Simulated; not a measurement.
# ZrO₂: thermopower of holes and electrons

ZrO₂, cubic, space group Fm3̄m (No. 225); a = 5.070 Å. Bands from Quantum ESPRESSO (PBE, 16 × 16 × 16 k-points) were interpolated to a fine mesh. Transport follows from them with one relaxation time τ for all states and with bands that stay as they are when carriers are added.

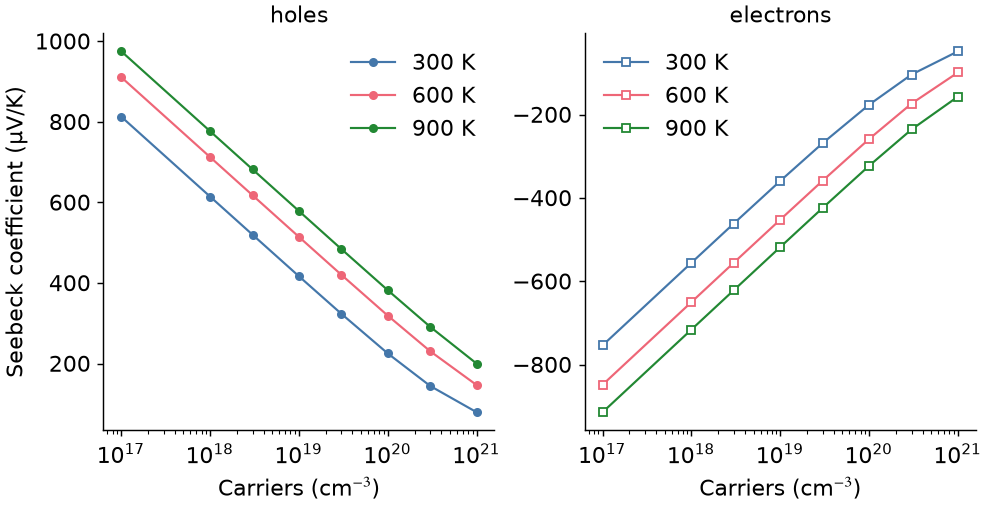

With 10²⁰ carriers per cm³ at 300 K, holes give 225 µV/K and electrons −176 µV/K. The larger value goes with the band edge that holds more states: the density-of-states masses at 300 K are 3.1 m_e for holes and 1.5 m_e for electrons, all valleys counted. Between 10¹⁸ and 10¹⁹ cm⁻³ |S| of holes falls by 198 µV/K, close to (k_B/e) ln 10 = 198 µV/K, the step per tenfold doping when carriers are few enough for Boltzmann statistics. From 10²⁰ to 10²¹ cm⁻³ |S| of holes falls by only 146 µV/K; at the heavier doping the Fermi level lies 0.12 eV inside the band. Heating from 300 to 900 K raises |S| at every doping shown. The bands have no spin–orbit coupling, which in a crystal with Zr shifts and splits the band edges somewhat. Pure ZrO₂ takes this form only at high temperature.

Unless a measurement is named, the values are calculated.

Measured cost of this study's runs, whether or not they are used above (ZrO2, 3 atoms), on shared hosts:

| program | run | level | k-mesh | cutoff | dense mesh | hardware | runs | wall time |
| --- | --- | --- | --- | --- | --- | --- | --- | --- |
| Quantum ESPRESSO's pw.x | SCF | PBE | 6×6×6 to 8×8×8 | 45 Ry to 84 Ry | – | 8 MPI ranks of Intel Xeon 6975P-C (Granite Rapids) | 8 | 2.3 to 4.2 s each |
| Quantum ESPRESSO's pw.x | states at fixed density | PBE | 16×16×16 to 20×20×20 | 45 Ry to 84 Ry | 16×16×16 to 20×20×20 | 8 MPI ranks of Intel Xeon 6975P-C (Granite Rapids) | 3 | 3.4 to 8.5 s each |
| Quantum ESPRESSO's pw.x | bands at fixed density | PBE | – | 45 Ry to 84 Ry | – | 8 MPI ranks of Intel Xeon 6975P-C (Granite Rapids) | 15 | 1.7 to 9.4 s each |
| Quantum ESPRESSO's pw.x | relaxation of atoms | PBE | 6×6×6 | 84 Ry | – | 8 MPI ranks of Intel Xeon 6975P-C (Granite Rapids) | 2 | 7.8 to 8.3 s each |
| Quantum ESPRESSO's ph.x | phonons by linear response | PBE | 8×8×8 | 84 Ry | – | 8 MPI ranks of Intel Xeon 6975P-C (Granite Rapids) | 1 | 46 s |
| Quantum ESPRESSO's dynmat.x | zone-centre modes, IR and Raman | PBE | 8×8×8 | 84 Ry | – | 1 thread of Intel Xeon 6975P-C (Granite Rapids) | 2 | 0.63 to 0.64 s each |
| Quantum ESPRESSO's pw.x | SCF | PBE, spin-orbit | 8×8×8 | 84 Ry | – | 8 MPI ranks of Intel Xeon 6975P-C (Granite Rapids) | 1 | 11 s |
| Quantum ESPRESSO's pw.x | states at fixed density | PBE, spin-orbit | 14×14×14 | 84 Ry | 14×14×14 | 8 MPI ranks of Intel Xeon 6975P-C (Granite Rapids) | 1 | 15 s |
| Quantum ESPRESSO's pw.x | bands at fixed density | PBE, spin-orbit | – | 84 Ry | – | 8 MPI ranks of Intel Xeon 6975P-C (Granite Rapids) | 3 | 7 to 39 s each |

Each time is that of one step. Some steps read the files of earlier runs, which need not all be listed here.

[This study's Quantum ESPRESSO runs used version 7.5.]
